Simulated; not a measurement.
# C₈H₁₆O: a spread of methods and bases

Aim: run C₈H₁₆O under a spread of inputs, and see what each costs and gives.

Method: the settings change from run to run; program: unnamed code, Gaussian basis.

## Step 1: The molecule

The geometry comes from an earlier relaxation with PBE0-D4 in a triple-zeta def2 set; it is a stationary point, not always the lowest conformer.

SMILES `CC(=O)C(C)(C)C(C)C`, 25 atoms, charge 0, spin multiplicity 1.

Atoms are counted from 1 here; the program's logs count them from 0.

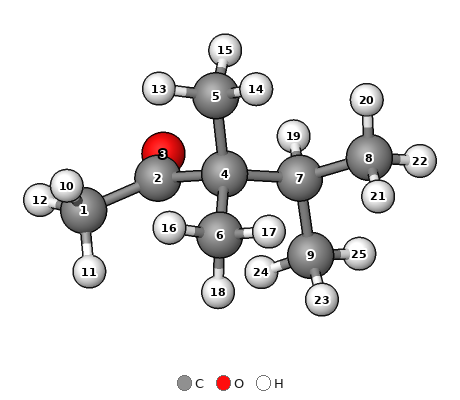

The geometry (carbon grey, oxygen red, hydrogen white); atoms are numbered from 1 in the order of the file.

## Step 2: revPBE0/6-31G

Set apart from the defaults: a grid of angular degree 11, D3(BJ) dispersion, high accuracy.

in.yaml reads:

```yaml
crystal:
  periodic: [false, false, false]
  atoms:
    - {symbol: C, position_ang: [-0.958897, -1.827367, 1.833623]}
    - {symbol: C, position_ang: [-1.121425, -0.556141, 1.041657]}
    - {symbol: O, position_ang: [-2.192448, -0.002055, 0.992216]}
    - {symbol: C, position_ang: [0.116406, 0.044017, 0.358125]}
    - {symbol: C, position_ang: [0.708510, 0.984409, 1.418664]}
    - {symbol: C, position_ang: [1.151695, -1.022330, 0.009445]}
    - {symbol: C, position_ang: [-0.342146, 0.843152, -0.883100]}
    - {symbol: C, position_ang: [0.743850, 1.731151, -1.474522]}
    - {symbol: C, position_ang: [-0.921645, -0.060100, -1.965118]}
    - {symbol: H, position_ang: [-0.105481, -1.771950, 2.513131]}
    - {symbol: H, position_ang: [-0.769244, -2.664980, 1.156707]}
    - {symbol: H, position_ang: [-1.871086, -2.017223, 2.395940]}
    - {symbol: H, position_ang: [0.876955, 0.459620, 2.363018]}
    - {symbol: H, position_ang: [1.672725, 1.375404, 1.088688]}
    - {symbol: H, position_ang: [0.036831, 1.823567, 1.611828]}
    - {symbol: H, position_ang: [1.545058, -1.506292, 0.905281]}
    - {symbol: H, position_ang: [2.000069, -0.567082, -0.505759]}
    - {symbol: H, position_ang: [0.746122, -1.799434, -0.640895]}
    - {symbol: H, position_ang: [-1.151117, 1.488595, -0.528658]}
    - {symbol: H, position_ang: [1.110055, 2.474414, -0.764471]}
    - {symbol: H, position_ang: [1.600185, 1.150731, -1.830419]}
    - {symbol: H, position_ang: [0.346317, 2.274015, -2.335590]}
    - {symbol: H, position_ang: [-0.148457, -0.677984, -2.430455]}
    - {symbol: H, position_ang: [-1.699470, -0.718273, -1.572511]}
    - {symbol: H, position_ang: [-1.373366, 0.542137, -2.756825]}
basis:
  gaussian: {orbitals: 6-31G, final_grid: {core_spheres: 5, valence_spheres: 4, degree: 11}}
hamiltonian: {xc: {name: revPBE0}, dispersion: d3bj}
accuracy: high
```

The run is started by

```console
$ dft run in.yaml --threads 4 --pin off --events-out ev --progress --plain --max-ram 41984MiB --backend cpu
```

Standard output:

```text
Functional definition: revPBE0
  name "revPBE0"
  cite "Zhang & Yang, Phys. Rev. Lett. 80, 890 (1998) doi:10.1103/PhysRevLett.80.890"
  cite "Adamo & Barone, J. Chem. Phys. 110, 6158 (1999) doi:10.1063/1.478522"
  cite "Perdew, Burke & Ernzerhof, Phys. Rev. Lett. 77, 3865 (1996) doi:10.1103/PhysRevLett.77.3865"
  parameter a = 0.25
  parameter kappa = 1.245
  parameter beta = 0.06672455060314922
  exchange = (1 - a)*pbe_x(kappa = kappa, mu = beta*pi^2/3) + a*exact_x
  correlation = pbe_c(beta = beta)
3174 factors; integrals over basis functions are off by at most 3.6e-9 eV
mean field evaluation 1: about -10585.4903 eV, gradient 7.0e1 eV
mean field evaluation 2: about -10580.6342 eV, gradient 8.5e1 eV
mean field evaluation 4: about -10596.6124 eV, gradient 3.0e0 eV
mean field evaluation 8: about -10597.1980 eV, gradient 3.2e-1 eV
mean field evaluation 16: about -10597.1982 eV, gradient 3.9e-5 eV
mean field -10597.19824067 eV, -389.4398523058 hartree, gradient 7.0e-8 eV, S^2 0.000000; 0 other end points of the search recorded, 0 dependent functions left out
reference -10597.19824128 eV, -389.4398523283 hartree; 36, 36 occupied and 77, 77 virtual orbitals, 3174 factors
Total energy: -10598.68034587 eV, -389.4943186672 hartree
```

Run time: 2.7 s. Hardware: 4 threads of AMD EPYC 7R13, shared host.

## Step 3: rPW86-PBE/pcseg-2

This run has charge -1, multiplicity 2, restricted open-shell orbitals, rVV10 dispersion, relativity set to scalar, the search for lower states set to light.

in.yaml, as its differences from that of step 2:

```diff
@@ -29,4 +29,6 @@
 basis:
-  gaussian: {orbitals: 6-31G, final_grid: {core_spheres: 5, valence_spheres: 4, degree: 11}}
-hamiltonian: {xc: {name: revPBE0}, dispersion: d3bj}
-accuracy: high
+  gaussian: {orbitals: pcseg-2}
+total_charge: -1
+magnetization: {spin_polarized: false, initial_magnetization: 1}
+hamiltonian: {xc: {name: rPW86-PBE}, dispersion: rvv10, pseudopotentials: {relativity: scalar}}
+scf: {lower_state_search: light}
```

The run is started by

```console
$ dft run in.yaml --threads 4 --pin off --events-out ev --progress --plain --max-ram 41984MiB --backend cuda --devices 0, --max-vram 37GiB
```

Standard output (excerpt; [...] marks lines left out):

```text
Functional definition: rPW86-PBE+rVV10
  name "rPW86-PBE+rVV10"
  cite "Murray, Lee & Langreth, J. Chem. Theory Comput. 5, 2754 (2009) doi:10.1021/ct900365q"
  cite "Perdew, Burke & Ernzerhof, Phys. Rev. Lett. 77, 3865 (1996) doi:10.1103/PhysRevLett.77.3865"
  cite "Vydrov & Van Voorhis, J. Chem. Phys. 133, 244103 (2010) doi:10.1063/1.3521275"
  cite "Sabatini, Gorni & de Gironcoli, Phys. Rev. B 87, 041108(R) (2013) doi:10.1103/PhysRevB.87.041108"
  parent "pbe"
[...]
2266 factors; their error is unknown
[...]
mean field -10629.43202916 eV, -390.6244221837 hartree, gradient 4.0e-6 eV, S^2 0.750000; 8 other end points of the search recorded, 0 dependent functions left out
reference -10629.43220055 eV, -390.6244284824 hartree; 37, 36 occupied and 457, 458 virtual orbitals, 2266 factors
Total energy: -10629.43220055 eV, -390.6244284824 hartree
Relativity: scalar
```

Wall time 23 s (1 × H100 (card shared with other runs) with 4 threads of AMD EPYC 7R13, shared host).

## Step 4: wPBEh/STO-3G

in.yaml, as its differences from that of step 3:

```diff
@@ -29,6 +29,3 @@
 basis:
-  gaussian: {orbitals: pcseg-2}
-total_charge: -1
-magnetization: {spin_polarized: false, initial_magnetization: 1}
-hamiltonian: {xc: {name: rPW86-PBE}, dispersion: rvv10, pseudopotentials: {relativity: scalar}}
-scf: {lower_state_search: light}
+  gaussian: {orbitals: STO-3G}
+hamiltonian: {xc: {name: wPBEh}}
```

The run is started by

```console
$ dft run in.yaml --threads 4 --pin off --events-out ev --progress --plain --max-ram 41984MiB --backend cpu
```

Standard output (excerpt; [...] marks lines left out):

```text
Functional definition: wPBEh
  name "wPBEh"
  cite "Heyd, Scuseria & Ernzerhof, J. Chem. Phys. 118, 8207 (2003) doi:10.1063/1.1564060"
  cite "Krukau, Vydrov, Izmaylov & Scuseria, J. Chem. Phys. 125, 224106 (2006) doi:10.1063/1.2404663"
  cite "Heyd & Scuseria, J. Chem. Phys. 120, 7274 (2004) doi:10.1063/1.1668634"
  cite "Ernzerhof & Perdew, J. Chem. Phys. 109, 3313 (1998) doi:10.1063/1.476928"
  cite "Perdew, Burke & Ernzerhof, Phys. Rev. Lett. 77, 3865 (1996) doi:10.1103/PhysRevLett.77.3865"
  parent pbe
[...]
879 factors; integrals over basis functions are off by at most 5.1e-5 eV
134 factors; integrals over basis functions are off by at most 1.8e-7 eV
[...]
mean field -10463.50949969 eV, -384.5268816921 hartree, gradient 3.7e-5 eV, S^2 0.000000; 0 other end points of the search recorded, 0 dependent functions left out
reference -10463.50953157 eV, -384.5268828639 hartree; 36, 36 occupied and 25, 25 virtual orbitals, 879 factors
Total energy: -10463.50953157 eV, -384.5268828639 hartree
```

It took 1.2 s on 4 threads of AMD EPYC 7R13, shared host.

## Step 5: RPA/aug-cc-pVTZ

Set apart from the defaults: the search for lower states set to light.

in.yaml, as its differences from that of step 4:

```diff
@@ -29,3 +29,5 @@
 basis:
-  gaussian: {orbitals: STO-3G}
-hamiltonian: {xc: {name: wPBEh}}
+  gaussian: {orbitals: aug-cc-pVTZ}
+hamiltonian: {xc: {name: HF}}
+correlation: {method: rpa}
+scf: {lower_state_search: light}
```

The run is started by

```console
$ dft run in.yaml --threads 4 --pin off --events-out ev --progress --plain --max-ram 41984MiB --backend cuda --devices 0, --max-vram 37GiB
```

Standard output:

```text
Functional definition: HF
  name "HF"
  cite "Fock, Z. Phys. 61, 126 (1930) doi:10.1007/BF01340294"
  parent pbe
  exchange = exact_x
  correlation = 0
4377 factors; integrals over basis functions are off by at most 1.2e-3 eV
mean field evaluation 1: about -10528.0961 eV, gradient 6.0e1 eV
mean field evaluation 2: about -10528.2895 eV, gradient 6.0e1 eV
mean field evaluation 4: about -10537.7655 eV, gradient 7.3e0 eV
mean field evaluation 8: about -10537.9349 eV, gradient 6.1e-1 eV
mean field evaluation 16: about -10537.9371 eV, gradient 2.3e-6 eV
mean field -10537.93711975 eV, -387.2620462806 hartree, gradient 2.3e-6 eV, S^2 0.000000; 0 other end points of the search recorded, 0 dependent functions left out
9 core orbitals not correlated: weight in the atoms' cores, before any rotation towards them, 1.000 or more for the frozen orbitals, at most 0.000 for the correlated occupied ones
reference -10537.93711975 eV, -387.2620462806 hartree; 27, 27 occupied and 746, 746 virtual orbitals, 4377 factors
Total energy: -10592.66813093 eV, -389.2733738434 hartree
```

It took 9.5 s on 1 × H100 (card shared with other runs) with 4 threads of AMD EPYC 7R13, shared host; peak host memory 9.6 GiB.

## Step 6: wPBEh/6-31G

This run has a point charge of 0.50 e beside it, the search for lower states set to full.

in.yaml, as its differences from that of step 5:

```diff
@@ -29,5 +29,5 @@
 basis:
-  gaussian: {orbitals: aug-cc-pVTZ}
-hamiltonian: {xc: {name: HF}}
-correlation: {method: rpa}
-scf: {lower_state_search: light}
+  gaussian: {orbitals: 6-31G, point_charges: [{charge: 0.50, position_ang: [6.750, 0.377, -0.075]}]}
+hamiltonian: {xc: {name: wPBEh}}
+scf: {lower_state_search: full}
+output: {forces: true}
```

The run is started by

```console
$ dft run in.yaml --threads 4 --pin off --events-out ev --progress --plain --max-ram 41984MiB --backend cpu
```

Standard output (excerpt; [...] marks lines left out):

```text
Functional definition: wPBEh
  name "wPBEh"
  cite "Heyd, Scuseria & Ernzerhof, J. Chem. Phys. 118, 8207 (2003) doi:10.1063/1.1564060"
  cite "Krukau, Vydrov, Izmaylov & Scuseria, J. Chem. Phys. 125, 224106 (2006) doi:10.1063/1.2404663"
  cite "Heyd & Scuseria, J. Chem. Phys. 120, 7274 (2004) doi:10.1063/1.1668634"
  cite "Ernzerhof & Perdew, J. Chem. Phys. 109, 3313 (1998) doi:10.1063/1.476928"
  cite "Perdew, Burke & Ernzerhof, Phys. Rev. Lett. 77, 3865 (1996) doi:10.1103/PhysRevLett.77.3865"
  parent pbe
[...]
1603 factors; integrals over basis functions are off by at most 1.8e-4 eV
174 factors; integrals over basis functions are off by at most 1.9e-7 eV
[...]
mean field -10589.93917047 eV, -389.1730863964 hartree, gradient 2.6e-5 eV, S^2 0.000000; 0 other end points of the search recorded, 0 dependent functions left out
[...]
Atom 15 at     1.545058    -1.506292     0.905281 Å, force     0.027008    -0.073307     0.116770 eV/Å
Atom 16 at     2.000069    -0.567082    -0.505759 Å, force     0.091405     0.072852    -0.091893 eV/Å
Atom 17 at     0.746122    -1.799434    -0.640895 Å, force    -0.035540    -0.074613    -0.066450 eV/Å
Atom 18 at    -1.151117     1.488595    -0.528658 Å, force    -0.127794     0.081326     0.059625 eV/Å
Atom 19 at     1.110055     2.474414    -0.764471 Å, force     0.028603     0.094064     0.081259 eV/Å
Atom 20 at     1.600185     1.150731    -1.830419 Å, force     0.093044    -0.090114    -0.052476 eV/Å
Atom 21 at     0.346317     2.274015    -2.335590 Å, force    -0.029973     0.056423    -0.083993 eV/Å
Atom 22 at    -0.148457    -0.677984    -2.430455 Å, force     0.078850    -0.071683    -0.052042 eV/Å
Atom 23 at    -1.699470    -0.718273    -1.572511 Å, force    -0.077027    -0.049468     0.031314 eV/Å
Atom 24 at    -1.373366     0.542137    -2.756825 Å, force    -0.052173     0.050637    -0.073722 eV/Å
Dipole moment:     0.402166    -0.230332     0.028846 e Å
```

Run time: 3.3 s. Hardware: 4 threads of AMD EPYC 7R13, shared host.

Largest force 2.655 eV/Å, dipole 2.23 D.

## Step 7: wB97M-V/aug-cc-pVTZ

This run has density fitting with cc-pVTZ-jkfit.

in.yaml, as its differences from that of step 6:

```diff
@@ -29,5 +29,4 @@
 basis:
-  gaussian: {orbitals: 6-31G, point_charges: [{charge: 0.50, position_ang: [6.750, 0.377, -0.075]}]}
-hamiltonian: {xc: {name: wPBEh}}
-scf: {lower_state_search: full}
+  gaussian: {orbitals: aug-cc-pVTZ, fitting: {mean_field: cc-pVTZ-jkfit}}
+hamiltonian: {xc: {name: wB97M-V}}
 output: {forces: true}
```

The run is started by

```console
$ dft run in.yaml --threads 4 --pin off --events-out ev --progress --plain --max-ram 41984MiB --backend cuda --devices 0, --max-vram 37GiB
```

Standard output (excerpt; [...] marks lines left out):

```text
Functional definition: wB97M-V
  name "wB97M-V"
  cite "Mardirossian & Head-Gordon, J. Chem. Phys. 144, 214110 (2016) doi:10.1063/1.4952647"
  cite "Becke, J. Chem. Phys. 107, 8554 (1997) doi:10.1063/1.475007"
  cite "Vydrov & Van Voorhis, J. Chem. Phys. 133, 244103 (2010) doi:10.1063/1.3521275"
  # Of w^i u^j: cxij and so on, Table III.
[...]
  gx(w, u) = 1 - cx + cx01*u + cx10*w
  gss(w, u) = css00 + css04*u^4 + css10*w + css20*w^2 + css43*w^4*u^3
  gos(w, u) = cos00 + cos10*w + (cos20 + cos21*u)*w^2 + (cos60 + cos61*u)*w^6
[...]
      + integral(e_c_pw_mod_opposite_spin*gos(b97_w_opposite, b97_u_opposite)) + vv10(b, c)
1191 factors; integrals over basis functions are off by at most 7.0e-1 eV
1191 factors; integrals over basis functions are off by at most 1.7e-3 eV
[...]
Atom 15 at     1.545058    -1.506292     0.905281 Å, force    -0.025610     0.033597    -0.051269 eV/Å
Atom 16 at     2.000069    -0.567082    -0.505759 Å, force    -0.059155    -0.025538     0.036918 eV/Å
Atom 17 at     0.746122    -1.799434    -0.640895 Å, force     0.019165     0.040827     0.045252 eV/Å
Atom 18 at    -1.151117     1.488595    -0.528658 Å, force     0.073977    -0.035237    -0.037104 eV/Å
Atom 19 at     1.110055     2.474414    -0.764471 Å, force    -0.028614    -0.050541    -0.053879 eV/Å
Atom 20 at     1.600185     1.150731    -1.830419 Å, force    -0.057681     0.031721     0.022792 eV/Å
Atom 21 at     0.346317     2.274015    -2.335590 Å, force     0.024526    -0.043090     0.062462 eV/Å
Atom 22 at    -0.148457    -0.677984    -2.430455 Å, force    -0.039412     0.043411     0.030324 eV/Å
Atom 23 at    -1.699470    -0.718273    -1.572511 Å, force     0.050969     0.033776    -0.020300 eV/Å
Atom 24 at    -1.373366     0.542137    -2.756825 Å, force     0.033762    -0.039639     0.058799 eV/Å
Dipole moment:     0.504392    -0.214330     0.024044 e Å
```

Wall time 9 s (1 × H100 (card shared with other runs) with 4 threads of AMD EPYC 7R13, shared host).

Largest force 0.248 eV/Å, dipole 2.63 D.

(Continued in part 2 of 2.)
